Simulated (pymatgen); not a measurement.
# Rb₃Mo₂Cl₉: X-ray and neutron lines compared

Rb₃Mo₂Cl₉ (space group P6₃/mmc, No. 194); a = 7.162 Å and c = 17.015 Å. Both patterns were computed from this one structure by kinematic theory, for Cu Kα radiation (1.5418 Å) and neutrons of 1.225 Å (nuclear scattering alone). The axis Q = 4π sin θ/λ doesn’t depend on the wavelength, so lines of the same planes stand at the same place.

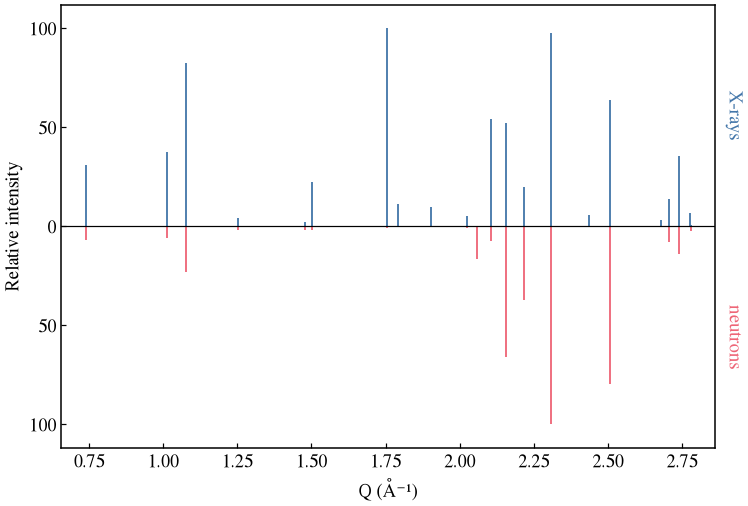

In the range that both cover, (110) (d = 3.581 Å) is the strongest line with X-rays and (203) (d = 2.721 Å) with neutrons. (110) goes from 100 % with X-rays to 1 % with neutrons. X-rays scatter from electrons, so Mo with 42 of them outweighs Cl with 17, and the atoms' scattering falls off towards high Q. Neutrons scatter from nuclei, without such a fall-off, and with scattering lengths that have nothing to do with the number of electrons: 6.7 fm for Mo, 7.1 fm for Rb and 9.6 fm for Cl. The X-ray pattern was computed with B factors of 0.5 to 0.7 Å², the neutron pattern with the atoms at rest. Both patterns are scaled to their strongest line in the range shown; lines under about 0.5 % are missing.

Measured cost of the runs behind these results (pymatgen, Rb3Mo2Cl9), all on 1 thread of Arm Neoverse V1, shared host:

| run | wall time |
| --- | --- |
| X-ray powder pattern | 1.5 s |
| neutron powder pattern | 1.5 s |
